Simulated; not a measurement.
# Counting the atoms in a cell of LaAs

LaAs, cubic, space group Fm3̄m (No. 225); a = 6.111 Å. The picture shows the structure after relaxing cell and atoms with PBEsol.

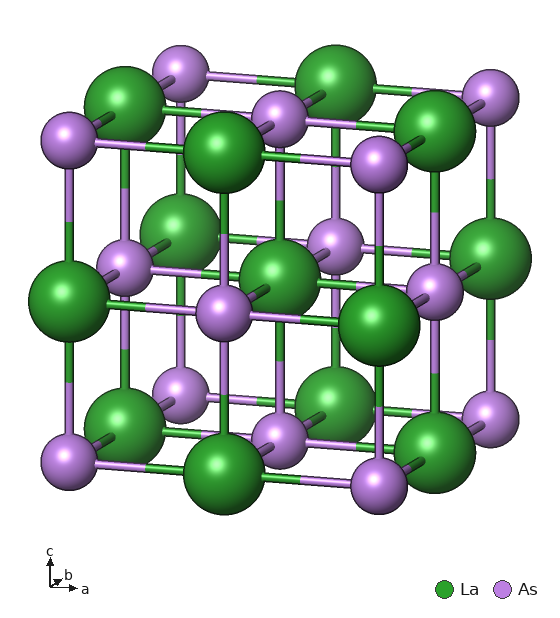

An atom on a face belongs half to this cell, one on an edge a quarter and one at a corner an eighth, since the neighbouring cells share it. That gives:

| element | place | drawn | share of each | atoms |
| --- | --- | --- | --- | --- |
| La | on an edge | 12 | 1/4 | 3 |
| La | inside | 1 | 1 | 1 |
| As | at a corner | 8 | 1/8 | 1 |
| As | on a face | 6 | 1/2 | 3 |

So the cell holds 4 La and 4 As, which is four formula units of LaAs.

Its volume is 228.25 Å³ and the atoms in it weigh 855.31 u, so the density is 855.31 × 1.6605 / 228.25 = 6.22 g/cm³.

The run (cell relaxation, PBEsol, LaAs, 2 atoms, k-mesh 12×12×12, cutoff 420 eV) took 5.6 s on 4 threads of Arm Neoverse V1, shared host.
